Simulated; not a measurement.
# BrGaH₄OSi: one molecule under many settings

How do the results and run time of BrGaH₄OSi respond when the settings are drawn wide?

The runs use an electronic-structure code, Gaussian basis; the settings change from run to run.

### 1 The geometry

The structure was relaxed beforehand with PBE0-D4 in a triple-zeta def2 set.

SMILES `O[SiH2][GaH][Br]`, 8 atoms, charge 0, spin multiplicity 1.

Atoms are counted from 1 here; the program's logs count them from 0.

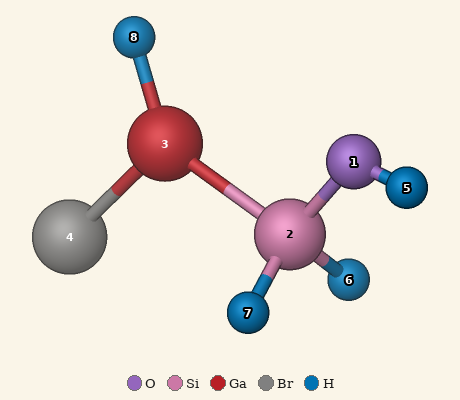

The structure; oxygen purple, silicon pink, gallium red, bromine grey, hydrogen blue; atoms are numbered from 1 in the order of the file.

Geometry (Å):

```
O    -0.43352    1.83899   -0.50266
Si    0.53742    0.54424   -0.16109
Ga   -0.87798   -1.31993    0.38329
Br    0.35518   -3.21045    0.88511
H    -0.01068    2.66581   -0.74058
H     1.40447    0.18924   -1.32227
H     1.44795    0.83067    0.98563
H    -2.42283   -1.53857    0.47256
```

### 2 CAM-B3LYP/x2c-TZVPPall

This run has D4 dispersion.

in.yaml

```yaml
crystal:
  periodic: [false, false, false]
  atoms:
    - {symbol: O, position_ang: [-0.433517, 1.838992, -0.502659]}
    - {symbol: Si, position_ang: [0.537416, 0.544236, -0.161089]}
    - {symbol: Ga, position_ang: [-0.877982, -1.319928, 0.383292]}
    - {symbol: Br, position_ang: [0.355179, -3.210448, 0.885115]}
    - {symbol: H, position_ang: [-0.010678, 2.665810, -0.740581]}
    - {symbol: H, position_ang: [1.404465, 0.189239, -1.322269]}
    - {symbol: H, position_ang: [1.447947, 0.830669, 0.985629]}
    - {symbol: H, position_ang: [-2.422829, -1.538569, 0.472563]}
basis:
  gaussian: {orbitals: x2c-TZVPPall}
hamiltonian: {xc: {name: CAM-B3LYP}, dispersion: d4}
```

The run is started by

```sh
$ dft run in.yaml --threads 4 --pin off --events-out ev --progress --plain --max-ram 10444MiB
```

What it wrote:

```text
Functional definition: CAM-B3LYP
  name "CAM-B3LYP"
  cite "Yanai, Tew & Handy, Chem. Phys. Lett. 393, 51 (2004) doi:10.1016/j.cplett.2004.06.011"
  cite "Iikura, Tsuneda, Yanai & Hirao, J. Chem. Phys. 115, 3540 (2001) doi:10.1063/1.1383587"
  cite "Becke, Phys. Rev. A 38, 3098 (1988) doi:10.1103/PhysRevA.38.3098"
  cite "Lee, Yang & Parr, Phys. Rev. B 37, 785 (1988) doi:10.1103/PhysRevB.37.785"
  cite "Vosko, Wilk & Nusair, Can. J. Phys. 58, 1200 (1980) doi:10.1139/p80-159"
  parameter alpha = 0.19
  parameter beta = 0.46
  parameter omega = 0.33/bohr
  parameter ac = 0.81
  # Exact exchange under (alpha + beta erf(omega r))/r, Becke's under what is left of 1/r.
  exchange = (1 - alpha - beta)*b88_x + beta*b88_x_sr(omega) + alpha*exact_x + beta*exact_x_lr(omega)
  correlation = (1 - ac)*vwn5_c + ac*lyp_c
1496 factors; their error is unknown
320 factors; integrals over basis functions are off by at most 1.7e-5 eV
mean field evaluation 1: about -133829.5738 eV, gradient 5.6e1 eV
mean field evaluation 2: about -133825.2745 eV, gradient 7.8e1 eV
mean field evaluation 4: about -133834.2978 eV, gradient 2.4e0 eV
mean field evaluation 8: about -133834.3046 eV, gradient 5.7e-2 eV
mean field evaluation 16: about -133834.6502 eV, gradient 3.0e-5 eV
mean field -133834.65021344 eV, -4918.3326789597 hartree, gradient 3.0e-5 eV, S^2 0.000000; 0 other end points of the search recorded, 0 dependent functions left out
reference -133834.65034790 eV, -4918.3326839012 hartree; 46, 46 occupied and 179, 179 virtual orbitals, 1496 factors
Total energy: -133834.82580076 eV, -4918.3391316748 hartree
Relativity: scalar
```

Run time: 1.9 s. Hardware: 4 threads of AMD EPYC 9R45, shared host; peak memory 0.73 GiB.

### 3 revPBE0/STO-3G

Options: a grid of angular degree 47.

Edit in.yaml of step 2 so:

```diff
@@ -12,3 +12,4 @@
 basis:
-  gaussian: {orbitals: x2c-TZVPPall}
-hamiltonian: {xc: {name: CAM-B3LYP}, dispersion: d4}
+  gaussian: {orbitals: STO-3G, final_grid: {core_spheres: 20, valence_spheres: 16, degree: 47}}
+hamiltonian: {xc: {name: revPBE0}}
+output: {forces: true}
```

Same command.

What it wrote, cut to the lines that bear on the results:

```text
Functional definition: revPBE0
  name "revPBE0"
  cite "Zhang & Yang, Phys. Rev. Lett. 80, 890 (1998) doi:10.1103/PhysRevLett.80.890"
  cite "Adamo & Barone, J. Chem. Phys. 110, 6158 (1999) doi:10.1063/1.478522"
  cite "Perdew, Burke & Ernzerhof, Phys. Rev. Lett. 77, 3865 (1996) doi:10.1103/PhysRevLett.77.3865"
[...]
577 factors; integrals over basis functions are off by at most 5.3e-5 eV
[...]
mean field -130908.22744539 eV, -4810.7886258346 hartree, gradient 5.9e-6 eV, S^2 0.000000; 6 other end points of the search recorded, 0 dependent functions left out
[...]
reference -130908.22746993 eV, -4810.7886267364 hartree; 46, 46 occupied and 8, 8 virtual orbitals, 577 factors
Total energy: -130908.22746993 eV, -4810.7886267364 hartree
Atom 0 at    -0.433517     1.838992    -0.502659 Å, force    -3.287484    -1.474894     0.469511 eV/Å
Atom 1 at     0.537416     0.544236    -0.161089 Å, force     1.357000    -1.645420     0.335855 eV/Å
Atom 2 at    -0.877982    -1.319928     0.383292 Å, force    -1.039167    -0.931816     0.475324 eV/Å
Atom 3 at     0.355179    -3.210448     0.885115 Å, force    -1.235229     1.722874    -0.484029 eV/Å
Atom 4 at    -0.010678     2.665810    -0.740581 Å, force     2.079397     2.140632    -0.638001 eV/Å
Atom 5 at     1.404465     0.189239    -1.322269 Å, force    -0.370026     0.222037     0.651954 eV/Å
Atom 6 at     1.447947     0.830669     0.985629 Å, force    -0.421379    -0.229816    -0.625066 eV/Å
Atom 7 at    -2.422829    -1.538569     0.472563 Å, force     2.916887     0.196404    -0.185547 eV/Å
Dipole moment:     0.181075     0.316477    -0.108487 e Å
```

Wall time 2.5 s (4 threads of AMD EPYC 9R45, shared host).

Largest force 3.634 eV/Å, dipole 1.83 D.

### 4 PBE/aug-cc-pVTZ

Options: D3(BJ) dispersion, high accuracy.

Edit in.yaml of step 3 so:

```diff
@@ -12,4 +12,4 @@
 basis:
-  gaussian: {orbitals: STO-3G, final_grid: {core_spheres: 20, valence_spheres: 16, degree: 47}}
-hamiltonian: {xc: {name: revPBE0}}
-output: {forces: true}
+  gaussian: {orbitals: aug-cc-pVTZ}
+hamiltonian: {xc: {name: PBE}, dispersion: d3bj}
+accuracy: high
```

The command is unchanged.

What it wrote:

```text
Functional definition: PBE
  name "PBE"
  cite "Perdew, Burke & Ernzerhof, Phys. Rev. Lett. 77, 3865 (1996) doi:10.1103/PhysRevLett.77.3865"
  parent pbe
  parameter kappa = 0.804
  parameter beta = 0.06672455060314922
  exchange = pbe_x(kappa = kappa, mu = beta*pi^2/3)
  correlation = pbe_c(beta = beta)
4597 factors; integrals over basis functions are off by at most 4.7e-9 eV
mean field evaluation 1: about -132387.4495 eV, gradient 6.9e1 eV
mean field evaluation 2: about -132295.3721 eV, gradient 1.7e2 eV
mean field evaluation 4: about -132395.0226 eV, gradient 1.1e1 eV
mean field evaluation 8: about -132395.2533 eV, gradient 5.1e-1 eV
mean field evaluation 16: about -132395.2501 eV, gradient 6.2e-5 eV
mean field -132395.25009140 eV, -4865.4357001354 hartree, gradient 6.1e-8 eV, S^2 0.000000; 0 other end points of the search recorded, 0 dependent functions left out
reference -132395.25009913 eV, -4865.4357004195 hartree; 46, 46 occupied and 260, 260 virtual orbitals, 4597 factors
Total energy: -132395.42081673 eV, -4865.4419741754 hartree
```

Wall time 11 s (4 threads of AMD EPYC 9R45, shared host); peak memory 2.6 GiB.

### 5 BHLYP/def2-TZVPD

Options: charge +1, multiplicity 2, relativity set to scalar.

Edit in.yaml of step 4 so:

```diff
@@ -12,4 +12,6 @@
 basis:
-  gaussian: {orbitals: aug-cc-pVTZ}
-hamiltonian: {xc: {name: PBE}, dispersion: d3bj}
-accuracy: high
+  gaussian: {orbitals: def2-TZVPD}
+total_charge: 1
+magnetization: {spin_polarized: true, initial_magnetization: 1}
+hamiltonian: {xc: {name: BHLYP}, pseudopotentials: {relativity: scalar}}
+output: {forces: true}
```

Launched as before.

What it wrote, cut to the lines that bear on the results:

```text
Functional definition: BHLYP
  name "BHLYP"
  cite "Becke, J. Chem. Phys. 98, 1372 (1993) doi:10.1063/1.464304"
  cite "Becke, Phys. Rev. A 38, 3098 (1988) doi:10.1103/PhysRevA.38.3098"
  cite "Lee, Yang & Parr, Phys. Rev. B 37, 785 (1988) doi:10.1103/PhysRevB.37.785"
[...]
1674 factors; their error is unknown
[...]
mean field -133506.13190781 eV, -4906.2598539056 hartree, gradient 3.0e-5 eV, S^2 0.765441; 4 other end points of the search recorded, 0 dependent functions left out
[...]
reference -133506.13211529 eV, -4906.2598615304 hartree; 46, 45 occupied and 184, 185 virtual orbitals, 1674 factors
Total energy: -133506.13211529 eV, -4906.2598615304 hartree
Relativity: scalar
Atom 0 at    -0.433517     1.838992    -0.502659 Å, force     0.752434    -1.520722     0.408536 eV/Å
Atom 1 at     0.537416     0.544236    -0.161089 Å, force     1.317638     3.065810    -0.876987 eV/Å
Atom 2 at    -0.877982    -1.319928     0.383292 Å, force    -0.710514    -1.616127     0.461689 eV/Å
Atom 3 at     0.355179    -3.210448     0.885115 Å, force    -0.186780     0.679569    -0.185036 eV/Å
Atom 4 at    -0.010678     2.665810    -0.740581 Å, force    -0.233364    -0.048246     0.017784 eV/Å
Atom 5 at     1.404465     0.189239    -1.322269 Å, force    -0.576345    -0.396774     0.210057 eV/Å
Atom 6 at     1.447947     0.830669     0.985629 Å, force    -0.579396    -0.442698     0.045282 eV/Å
Atom 7 at    -2.422829    -1.538569     0.472563 Å, force     0.216327     0.279188    -0.081324 eV/Å
Dipole moment:     0.057334     0.643811    -0.179873 e Å
```

Run time: 12 s. Hardware: 4 threads of AMD EPYC 9R45, shared host; peak memory 1.7 GiB.

Largest force 3.450 eV/Å, ⟨S²⟩ 0.765.

### 6 HF/def2-TZVP

Edit in.yaml of step 5 so:

```diff
@@ -12,6 +12,4 @@
 basis:
-  gaussian: {orbitals: def2-TZVPD}
-total_charge: 1
-magnetization: {spin_polarized: true, initial_magnetization: 1}
-hamiltonian: {xc: {name: BHLYP}, pseudopotentials: {relativity: scalar}}
+  gaussian: {orbitals: def2-TZVP}
+hamiltonian: {xc: {name: HF}}
 output: {forces: true}
```

Launched as before.

What it wrote, cut to the lines that bear on the results:

```text
Functional definition: HF
  name "HF"
  cite "Fock, Z. Phys. 61, 126 (1930) doi:10.1007/BF01340294"
  parent pbe
[...]
1603 factors; their error is unknown
[...]
mean field -132300.12351582 eV, -4861.9398629619 hartree, gradient 2.0e-5 eV, S^2 0.000000; 0 other end points of the search recorded, 0 dependent functions left out
[...]
reference -132300.12351582 eV, -4861.9398629619 hartree; 46, 46 occupied and 142, 142 virtual orbitals, 1603 factors
Total energy: -132300.12351582 eV, -4861.9398629619 hartree
Atom 0 at    -0.433517     1.838992    -0.502659 Å, force     0.899813     0.493672    -0.154324 eV/Å
Atom 1 at     0.537416     0.544236    -0.161089 Å, force     0.050519     0.536616    -0.150274 eV/Å
Atom 2 at    -0.877982    -1.319928     0.383292 Å, force    -0.273327    -0.091465     0.030071 eV/Å
Atom 3 at     0.355179    -3.210448     0.885115 Å, force     0.159220    -0.309646     0.083164 eV/Å
Atom 4 at    -0.010678     2.665810    -0.740581 Å, force    -0.492576    -0.800705     0.232025 eV/Å
Atom 5 at     1.404465     0.189239    -1.322269 Å, force    -0.131020     0.122734     0.162430 eV/Å
Atom 6 at     1.447947     0.830669     0.985629 Å, force    -0.137764     0.022550    -0.197477 eV/Å
Atom 7 at    -2.422829    -1.538569     0.472563 Å, force    -0.074865     0.026244    -0.005616 eV/Å
Dipole moment:     0.010831     0.645878    -0.179520 e Å
```

Run time: 1.4 s. Hardware: 4 threads of AMD EPYC 9R45, shared host; peak memory 0.65 GiB.

Largest force 1.038 eV/Å, dipole 3.22 D.

(Continued in part 2 of 2.)
